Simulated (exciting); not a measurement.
# The N K absorption edge of AlN from the Bethe–Salpeter equation

AlN (space group P6₃mc, No. 186), a = 3.113 Å and c = 4.981 Å. The absorbing N atom has four Al at 1.89 Å as nearest neighbours. The N K edge comes from the Bethe–Salpeter equation on LDA bands in exciting, an all-electron program, with 17 empty bands on 5 × 5 × 3 k-points and a Lorentzian half width of 0.45 eV. The curves differ in how much of the interaction between the excited electron and the core hole they keep.

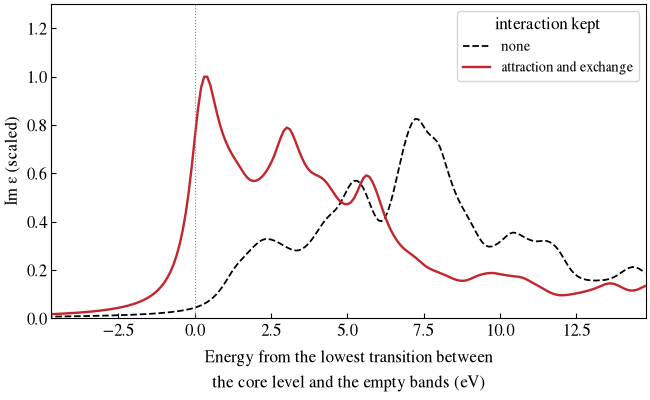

In the range drawn the curve without any interaction is highest at 7.3 eV, the one with the full interaction at 0.4 eV. Of the absorption drawn, the part below 3 eV rises from 13 to 45 %: the attraction between the electron and the hole moves weight down. The first bright line lies 0.4 eV below the plot's zero: there the electron is bound to the core hole, though the broadening merges the line with its neighbours. On 75 k-points such energies aren't converged. With 75 k-points the small features at higher energy aren't all real.

Unless a measurement is named, the values are calculated.

Wall times in the study that this comes from, which may hold more runs than are used here (exciting, LDA, LAPW, AlN, 4 atoms), on shared hosts:

| run | k-mesh | empty bands | hardware | runs | wall time |
| --- | --- | --- | --- | --- | --- |
| SCF | 6×6×3 | – | 4 MPI ranks of Arm Neoverse V1 | 2 | 50 to 51 s each |
| core-level BSE | 5×5×3 | 17 | 4 MPI ranks of Arm Neoverse V1 | 1 | 8.3 min |
| independent-particle core spectrum, from stored matrix elements | 5×5×3 | 17 | 4 threads of Arm Neoverse V1 | 1 | 1.5 s |

Each time is that of one step. Some steps read the files of earlier runs, which need not all be listed here.
